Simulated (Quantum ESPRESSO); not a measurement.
# Bilayer T-TiS2: surface electronic structure, part 6 of 9

Aim: the bands that angle-resolved photoemission would see on bilayer T-TiS2, and the vacuum level.

Quantum ESPRESSO 7.5; DFT, PBE, plane waves, ultrasoft GBRV pseudopotentials, scalar-relativistic.

So far, work function, upper face (eV): step 7 (planar potential and vacuum level) 5.86.

## Step 8: Bands by layer

The bands are solved at chosen points on the fixed potential, and their plane-wave coefficients give each state's share by layer.

Contents of bands.in:

```
&control
  calculation = 'bands'
  prefix = 'pes'
  outdir = './tmp'
  pseudo_dir = './pp'
  verbosity = 'high'
/
&system
  ibrav = 0
  nat = 6
  ntyp = 2
  ecutwfc = 40.0
  ecutrho = 200.0
  occupations = 'smearing'
  nbnd = 32
  smearing = 'fd'
  degauss = 0.00367
/
&electrons
  conv_thr = 6e-09
  mixing_beta = 0.3
  electron_maxstep = 120
  mixing_mode = 'local-TF'
  diago_full_acc = .true.
/
ATOMIC_SPECIES
S 32.0600 s_pbe_v1.4.uspp.F.UPF
Ti 47.8670 ti_pbe_v1.4.uspp.F.UPF
CELL_PARAMETERS angstrom
 3.425741900 0.000000000 0.000000000
 -1.712870950 2.966778130 0.000000000
 0.000000000 0.000000000 23.878948940
ATOMIC_POSITIONS crystal
S 0.666666670 0.333333330 0.675354620
Ti 0.333333330 0.666666670 0.616337610
S 0.000000000 0.000000000 0.557637420
S 0.666666670 0.333333330 0.442318590
Ti 0.333333330 0.666666670 0.383602180
S 0.000000000 0.000000000 0.324600580
K_POINTS crystal
48
 0.33333333 0.33333333 0.00000000 1
 0.31666667 0.31666667 0.00000000 1
 0.30000000 0.30000000 0.00000000 1
 0.28333333 0.28333333 0.00000000 1
 0.26666667 0.26666667 0.00000000 1
 0.25000000 0.25000000 0.00000000 1
 ! [... 40 more points ...]
 0.36666667 0.26666667 0.00000000 1
 0.35000000 0.30000000 0.00000000 1
```

Started as:

```
> OMP_NUM_THREADS=1 mpirun -n 8 pw.x -nk 8 -in bands.in > bands.out
```

What it wrote:

```text
[banner, memory and clock lines left out]
Program PWSCF v.7.5 starts

          URL

     Atomic positions and unit cell read from directory:
     ./tmp/pes.save/

     Message from routine setup:
     using ibrav=0 with symmetry is DISCOURAGED, use correct ibrav instead

     G-vector sticks info

     bravais-lattice index     =            0
     lattice parameter (alat)  =       6.4737  a.u.
     unit-cell volume          =    1637.7647 (a.u.)^3
     number of atoms/cell      =            6
     number of atomic types    =            2
     number of electrons       =        48.00
     number of Kohn-Sham states=           32
     kinetic-energy cutoff     =      40.0000  Ry
     charge density cutoff     =     200.0000  Ry
     Exchange-correlation=  SLA  PW   PBX  PBC
                           (   1   4   3   4   0   0   0)

     celldm(1)=   6.473714  celldm(2)=   0.000000  celldm(3)=   0.000000
     celldm(4)=   0.000000  celldm(5)=   0.000000  celldm(6)=   0.000000

     crystal axes: (cart. coord. in units of alat)
               a(1) = (   1.000000   0.000000   0.000000 )
               a(2) = (  -0.500000   0.866025   0.000000 )
               a(3) = (   0.000000   0.000000   6.970446 )

     reciprocal axes: (cart. coord. in units 2 pi/alat)
               b(1) = (  1.000000  0.577351 -0.000000 )
               b(2) = (  0.000000  1.154701  0.000000 )
               b(3) = (  0.000000 -0.000000  0.143463 )

     PseudoPot. # 1 for S  read from file:
     ./pp/s_pbe_v1.4.uspp.F.UPF
     Pseudo is Ultrasoft + core correction, Zval =  6.0
     Generated by new atomic code, or converted to UPF format
     Using radial grid of  907 points,  6 beta functions with:
                l(1) =   0
                l(2) =   0
                l(3) =   1
                l(4) =   1
                l(5) =   2
                l(6) =   2
     Q(r) pseudized with  8 coefficients,  rinner =    1.300   1.300   1.300
                                                       1.300   1.300

     PseudoPot. # 2 for Ti read from file:
     ./pp/ti_pbe_v1.4.uspp.F.UPF
     Pseudo is Ultrasoft + core correction, Zval = 12.0
     Generated by new atomic code, or converted to UPF format
     Using radial grid of  851 points,  6 beta functions with:
                l(1) =   0
                l(2) =   0
                l(3) =   1
                l(4) =   1
                l(5) =   2
                l(6) =   2
     Q(r) pseudized with  6 coefficients,  rinner =    1.000   1.000   1.000
                                                       1.000   1.000

     atomic species   valence    mass     pseudopotential
     S                 6.00    32.06000     S ( 1.00)
     Ti               12.00    47.86700     Ti( 1.00)

      6 Sym. Ops. (no inversion) found

                                    s                        frac. trans.

      isym =  1     identity

 cryst.   s( 1) = (     1          0          0      )
                  (     0          1          0      )
                  (     0          0          1      )

 cart.    s( 1) = (  1.0000000  0.0000000  0.0000000 )
                  (  0.0000000  1.0000000  0.0000000 )
                  (  0.0000000  0.0000000  1.0000000 )

      isym =  2     120 deg rotation - cryst. axis [0,0,1]

 cryst.   s( 2) = (     0          1          0      )
                  (    -1         -1          0      )
                  (     0          0          1      )

 cart.    s( 2) = ( -0.5000000 -0.8660258  0.0000000 )
                  (  0.8660250 -0.5000000  0.0000000 )
                  (  0.0000000  0.0000000  1.0000000 )

      isym =  3     120 deg rotation - cryst. axis [0,0,-1]

 cryst.   s( 3) = (    -1         -1          0      )
                  (     1          0          0      )
                  (     0          0          1      )

 cart.    s( 3) = ( -0.5000000  0.8660258  0.0000000 )
                  ( -0.8660250 -0.5000000  0.0000000 )
                  (  0.0000000  0.0000000  1.0000000 )

      isym =  4     inv. 180 deg rotation - cart. axis [1,0,0]

 cryst.   s( 4) = (    -1          0          0      )
                  (     1          1          0      )
                  (     0          0          1      )

 cart.    s( 4) = ( -1.0000000  0.0000000  0.0000000 )
                  (  0.0000000  1.0000000  0.0000000 )
                  (  0.0000000  0.0000000  1.0000000 )

      isym =  5     inv. 180 deg rotation - cryst. axis [0,1,0]

 cryst.   s( 5) = (     1          1          0      )
                  (     0         -1          0      )
                  (     0          0          1      )

 cart.    s( 5) = (  0.5000000  0.8660258  0.0000000 )
                  (  0.8660250 -0.5000000  0.0000000 )
                  (  0.0000000  0.0000000  1.0000000 )

      isym =  6     inv. 180 deg rotation - cryst. axis [1,1,0]

 cryst.   s( 6) = (     0         -1          0      )
                  (    -1          0          0      )
                  (     0          0          1      )

 cart.    s( 6) = (  0.5000000 -0.8660258  0.0000000 )
                  ( -0.8660250 -0.5000000  0.0000000 )
                  (  0.0000000  0.0000000  1.0000000 )

   Cartesian axes

     site n.     atom                  positions (alat units)
         1        S      tau(   1) = (   0.5000000   0.2886750   4.7075229  )
         2        Ti     tau(   2) = (  -0.0000000   0.5773500   4.2961480  )
         3        S      tau(   3) = (   0.0000000   0.0000000   3.8869815  )
         4        S      tau(   4) = (   0.5000000   0.2886750   3.0831578  )
         5        Ti     tau(   5) = (  -0.0000000   0.5773500   2.6738783  )
         6        S      tau(   6) = (   0.0000000   0.0000000   2.2626108  )

   Crystallographic axes

     site n.     atom                  positions (cryst. coord.)
         1        S      tau(   1) = (  0.6666667  0.3333333  0.6753546  )
         2        Ti     tau(   2) = (  0.3333333  0.6666667  0.6163376  )
         3        S      tau(   3) = (  0.0000000  0.0000000  0.5576374  )
         4        S      tau(   4) = (  0.6666667  0.3333333  0.4423186  )
         5        Ti     tau(   5) = (  0.3333333  0.6666667  0.3836022  )
         6        S      tau(   6) = (  0.0000000  0.0000000  0.3246006  )

     number of k points=    48  Fermi-Dirac smearing, width (Ry)=  0.0037
                       cart. coord. in units 2pi/alat
        k(    1) = (   0.3333333   0.5773505   0.0000000), wk =   0.0416667
        k(    2) = (   0.3166667   0.5484830   0.0000000), wk =   0.0416667
        k(    3) = (   0.3000000   0.5196155   0.0000000), wk =   0.0416667
        k(    4) = (   0.2833333   0.4907480   0.0000000), wk =   0.0416667
        k(    5) = (   0.2666667   0.4618804   0.0000000), wk =   0.0416667
        k(    6) = (   0.2500000   0.4330129   0.0000000), wk =   0.0416667
        k(    7) = (   0.2333333   0.4041454   0.0000000), wk =   0.0416667
        k(    8) = (   0.2166667   0.3752779   0.0000000), wk =   0.0416667
        k(    9) = (   0.2000000   0.3464103   0.0000000), wk =   0.0416667
        k(   10) = (   0.1833333   0.3175428   0.0000000), wk =   0.0416667
        k(   11) = (   0.1666667   0.2886753   0.0000000), wk =   0.0416667
        k(   12) = (   0.1500000   0.2598077   0.0000000), wk =   0.0416667
        k(   13) = (   0.1333333   0.2309402   0.0000000), wk =   0.0416667
        k(   14) = (   0.1166667   0.2020727   0.0000000), wk =   0.0416667
        k(   15) = (   0.1000000   0.1732052   0.0000000), wk =   0.0416667
        k(   16) = (   0.0833333   0.1443376   0.0000000), wk =   0.0416667
[...]
cryst. coord.
[...]
k(   41) = (   0.4666667   0.0666667   0.0000000), wk =   0.0416667
        k(   42) = (   0.4500000   0.1000000   0.0000000), wk =   0.0416667
        k(   43) = (   0.4333333   0.1333333   0.0000000), wk =   0.0416667
        k(   44) = (   0.4166667   0.1666667   0.0000000), wk =   0.0416667
        k(   45) = (   0.4000000   0.2000000   0.0000000), wk =   0.0416667
        k(   46) = (   0.3833333   0.2333333   0.0000000), wk =   0.0416667
        k(   47) = (   0.3666667   0.2666667   0.0000000), wk =   0.0416667
        k(   48) = (   0.3500000   0.3000000   0.0000000), wk =   0.0416667

     Dense  grid:    78473 G-vectors     FFT dimensions: (  30,  30, 216)

     Smooth grid:    55855 G-vectors     FFT dimensions: (  27,  27, 192)

     Dynamical RAM for                 wfc:       3.42 MB

     Dynamical RAM for     wfc (w. buffer):       3.42 MB

     Dynamical RAM for           str. fact:       2.39 MB

     Dynamical RAM for           local pot:       0.00 MB

     Dynamical RAM for          nlocal pot:      11.53 MB

     Dynamical RAM for                qrad:       2.27 MB

     Dynamical RAM for          rho,v,vnew:       8.04 MB

     Dynamical RAM for           G-vectors:       4.92 MB

     Dynamical RAM for          h,s,v(r/c):       0.19 MB

     Dynamical RAM for          <psi|beta>:       0.05 MB

     Dynamical RAM for                 psi:       6.83 MB

     Dynamical RAM for                hpsi:       6.83 MB

     Dynamical RAM for                spsi:       6.83 MB

     Dynamical RAM for      wfcinit/wfcrot:       6.86 MB

     Dynamical RAM for           addusdens:      29.49 MB

     Check: negative core charge=   -0.000002

     The potential is recalculated from file :
     ./tmp/pes.save/charge-density

     negative rho (up, down):  5.860E-03 0.000E+00
     Starting wfcs are   36 randomized atomic wfcs

     Band Structure Calculation
     Davidson diagonalization with overlap

     Computing kpt #:     1  of     6 on this pool

     Computing kpt #:     2  of     6 on this pool

     Computing kpt #:     3  of     6 on this pool

     Computing kpt #:     4  of     6 on this pool

     Computing kpt #:     5  of     6 on this pool

     Computing kpt #:     6  of     6 on this pool

     ethr =  1.25E-11,  avg # of iterations = 56.1

     End of band structure calculation

          k = 0.3333 0.5774 0.0000 (  6966 PWs)   bands (ev):

   -57.0559 -57.0555 -33.3354 -33.3351 -33.3350 -33.3347 -33.2710 -33.2707
   -11.3152 -11.3143 -11.1989 -11.1976  -3.7323  -3.7316  -3.5930  -3.4666
    -3.4654  -3.2955  -2.1869  -1.8899  -1.8897  -1.8075  -1.6323  -1.6323
     1.6942   1.7084   2.1361   2.1364   2.3016   2.3019   3.6905   3.6906

          k = 0.3167 0.5485 0.0000 (  6966 PWs)   bands (ev):

   -57.0559 -57.0556 -33.3411 -33.3408 -33.3287 -33.3283 -33.2711 -33.2708
   -11.3398 -11.2999 -11.2039 -11.2026  -3.7771  -3.7709  -3.6444  -3.4878
    -3.3445  -3.2052  -2.1939  -1.9283  -1.9274  -1.7349  -1.6281  -1.6126
     1.6925   1.6973   2.1066   2.1693   2.2932   2.3013   3.5957   3.8070

          k = 0.3000 0.5196 0.0000 (  6972 PWs)   bands (ev):

   -57.0561 -57.0557 -33.3457 -33.3454 -33.3220 -33.3216 -33.2715 -33.2711
   -11.3784 -11.2958 -11.2191 -11.2178  -3.8453  -3.8437  -3.6781  -3.4983
    -3.1662  -3.0331  -2.2053  -1.9900  -1.9885  -1.6427  -1.6127  -1.5440
     1.6759   1.6883   2.0762   2.1994   2.2743   2.2960   3.5195   3.8207

          k = 0.2833 0.4907 0.0000 (  6994 PWs)   bands (ev):

   -57.0564 -57.0560 -33.3488 -33.3484 -33.3152 -33.3149 -33.2720 -33.2717
   -11.4331 -11.3119 -11.2432 -11.2368  -3.8924  -3.8842  -3.6959  -3.4943
    -2.9818  -2.8420  -2.2059  -2.0768  -2.0307  -1.6725  -1.4809  -1.4412
     1.6548   1.6768   2.0496   2.2149   2.2512   2.2899   3.4621   3.7259

          k = 0.2667 0.4619 0.0000 (  6972 PWs)   bands (ev):

[...]
k = 0.2500 0.4330 0.0000 (  6969 PWs)   bands (ev):

[...]
k = 0.2333 0.4041 0.0000 (  6969 PWs)   bands (ev):

[...]
k = 0.2167 0.3753 0.0000 (  6987 PWs)   bands (ev):

[...]
k = 0.2000 0.3464 0.0000 (  6993 PWs)   bands (ev):

[...]
k = 0.1833 0.3175 0.0000 (  7011 PWs)   bands (ev):

[...]
k = 0.1667 0.2887 0.0000 (  7021 PWs)   bands (ev):

[...]
k = 0.1500 0.2598 0.0000 (  7037 PWs)   bands (ev):

[...]
k = 0.1333 0.2309 0.0000 (  7029 PWs)   bands (ev):

[...]
k = 0.1167 0.2021 0.0000 (  7035 PWs)   bands (ev):

[...]
k = 0.1000 0.1732 0.0000 (  7047 PWs)   bands (ev):

[...]
k = 0.0833 0.1443 0.0000 (  7049 PWs)   bands (ev):

[...]
k = 0.4667 0.3464 0.0000 (  6946 PWs)   bands (ev):

[...]
k = 0.4500 0.3753 0.0000 (  6966 PWs)   bands (ev):

[...]
k = 0.4333 0.4041 0.0000 (  6960 PWs)   bands (ev):

[...]
k = 0.4167 0.4330 0.0000 (  6978 PWs)   bands (ev):

[...]
k = 0.4000 0.4619 0.0000 (  6988 PWs)   bands (ev):

[...]
k = 0.3833 0.4907 0.0000 (  6992 PWs)   bands (ev):

[...]
k = 0.3667 0.5196 0.0000 (  6984 PWs)   bands (ev):

   -57.0561 -57.0557 -33.3476 -33.3472 -33.3207 -33.3203 -33.2714 -33.2710
   -11.3663 -11.2997 -11.2136 -11.2113  -3.9377  -3.9240  -3.6451  -3.4513
    -3.1291  -2.9980  -2.2116  -2.0367  -1.8826  -1.7236  -1.6229  -1.5079
     1.6316   1.6708   2.1353   2.1727   2.2728   2.3073   3.5663   3.8253

          k = 0.3500 0.5485 0.0000 (  6970 PWs)   bands (ev):

   -57.0559 -57.0556 -33.3416 -33.3412 -33.3283 -33.3279 -33.2711 -33.2708
   -11.3374 -11.3014 -11.2031 -11.2018  -3.8003  -3.7844  -3.6380  -3.4670
    -3.3443  -3.1984  -2.1947  -1.9595  -1.8763  -1.7604  -1.6404  -1.5941
     1.6901   1.6907   2.1209   2.1600   2.2927   2.3033   3.6063   3.7986

     XML data file, pseudopotentials, collected wavefunctions

                                        0.00s GPU  (     351 calls)
```

The job ended after 29 s (8 MPI ranks of Arm Neoverse V2, shared host; 3.9 min of CPU time).

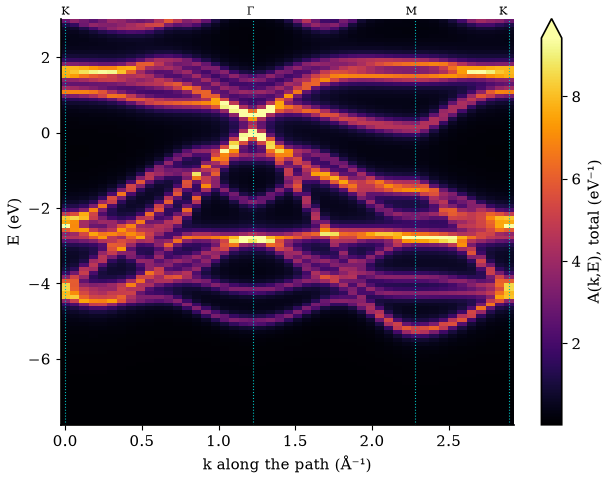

A(k,E), total over k along the path and E. Zero: Fermi level.

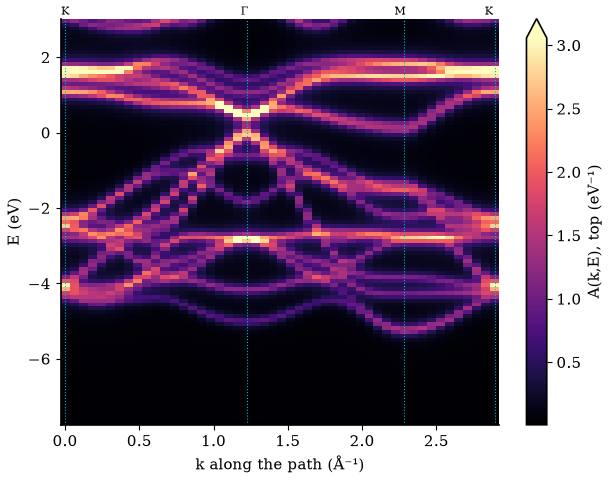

A(k,E), top over k along the path and E. Zero: Fermi level.

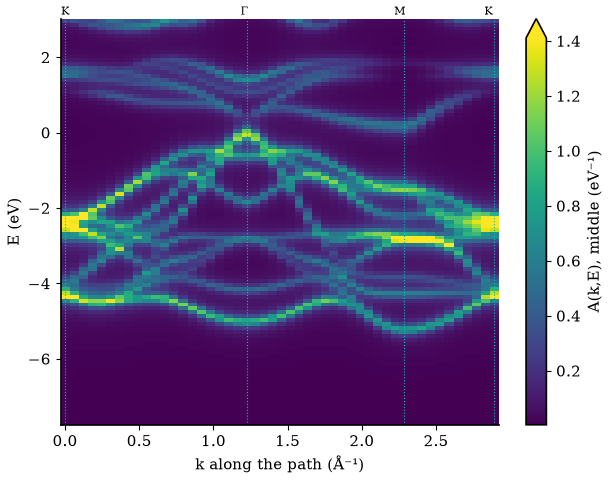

A(k,E), middle over k along the path and E. Zero: Fermi level.

Peaks of A(k,E) at the labelled points: for each region the eleven nearest the zero at most, each over 6 % of that point's highest, and the highest may be left out; weight and spread sum the levels within three half widths or 0.3 eV, so near peaks share levels. Peaks of the spectral function, the first 40 of 73 rows:

```tsv
point	weight on	E (eV)	A (1/eV)	weight near the peak	rms spread of levels (eV)
K	total	-4.32	8.577	5	0.119
K	total	-4.08	9.315	6	0.157
K	total	-2.78	4.381	3	0.14
K	total	-2.48	9.725	5	0.117
K	total	-2.26	8.175	5	0.117
K	total	1.1	6.861	2	0.007
K	total	1.54	8.516	4	0.083
K	total	1.68	8.406	4	0.083
K	top	-4.08	3.252	1.597	0.137
K	top	-2.78	1.378	0.919	0.142
K	top	-2.48	2.746	1.442	0.12
K	top	-2.24	2.472	1.442	0.12
K	top	1.1	2.521	0.733	0.007
K	top	1.54	3.238	1.534	0.083
K	top	1.68	3.238	1.534	0.083
K	middle	-4.32	1.54	0.653	0.091
K	middle	-2.78	0.676	0.636	0.121
K	middle	-2.48	2.081	1	0.118
K	middle	-2.26	1.487	1	0.118
K	middle	1.54	0.584	0.252	0.081
Γ	total	-5.02	3.269	1	0
Γ	total	-4.16	3.315	1	0
Γ	total	-2.82	12.56	4	0.015
Γ	total	-1.84	3.406	1	0
Γ	total	-0.62	3.739	1	0
Γ	total	-0.02	10.55	4	0.054
Γ	total	0.46	13.33	4	0.006
Γ	total	1.06	3.884	1	0
Γ	total	1.42	3.645	1	0
Γ	top	-5.02	0.854	0.259	0
Γ	top	-4.16	1.215	0.37	0
Γ	top	-2.82	3.906	1.244	0.015
Γ	top	-1.84	1.057	0.311	0
Γ	top	-0.62	1.047	0.279	0
Γ	top	-0.02	2.796	1.036	0.054
Γ	top	0.46	4.766	1.449	0.006
Γ	top	1.06	1.249	0.325	0
Γ	top	1.42	0.934	0.246	0
Γ	middle	-5.02	0.958	0.298	0
Γ	middle	-4.16	0.486	0.147	0
```

States with weight above 0.08 nearest the zero at K of the zone, within the window kept, -5.3 to 3.0 eV (levels that the program groups as degenerate share a row):

```tsv
E (eV)	weight, total	weight, top	weight, middle
-4.07	1.00	0.80	0.03
-3.90	1.00	0.30	0.08
-2.79	1.00	0.33	0.13
-2.50	2.00	0.59	0.50
-2.41	1.00	0.22	0.14
-2.24	2.00	0.62	0.36
1.09	1.00	0.36	0.01
1.10	1.00	0.38	0.01
1.53	2.00	0.76	0.15
1.70	2.00	0.78	0.10
```

States with weight above 0.08 nearest the zero at Γ of the zone, within the window kept, -5.3 to 3.0 eV (levels that the program groups as degenerate share a row):

```tsv
E (eV)	weight, total	weight, top	weight, middle
-2.83	2.00	0.61	0.11
-2.81	2.00	0.63	0.10
-1.83	1.00	0.31	0.20
-0.62	1.00	0.28	0.23
-0.09	2.00	0.52	0.27
0.02	2.00	0.52	0.24
0.45	2.00	0.71	0.02
0.46	2.00	0.74	0.02
1.06	1.00	0.33	0.08
1.42	1.00	0.25	0.21
```

States with weight above 0.08 nearest the zero at M of the zone, within the window kept, -5.3 to 3.0 eV (levels that the program groups as degenerate share a row):

```tsv
E (eV)	weight, total	weight, top	weight, middle
-2.21	1.00	0.37	0.13
-1.54	1.00	0.30	0.11
-1.51	1.00	0.27	0.24
-1.35	1.00	0.26	0.10
0.07	1.00	0.34	0.07
0.20	1.00	0.28	0.15
1.47	1.00	0.39	0.00
1.47	1.00	0.49	0.00
1.83	1.00	0.39	0.01
1.85	1.00	0.40	0.01
```

(Continued in part 7 of 9.)

[Logs are printed without paths, hosts, clocks, repeated set-up lines and the standing remarks that a program may print on its own settings, such as how far it seeks lower states.]

[Hosts, paths, dates, database ids (printed as entryN), source tags and the programs' standing remarks are cut or masked in the printed files.]

[Maps of the electrostatic potential energy from the unnamed code leave out the sawtooth potential of an applied field or a dipole correction, so their vacuum need not be flat; work functions include it.]
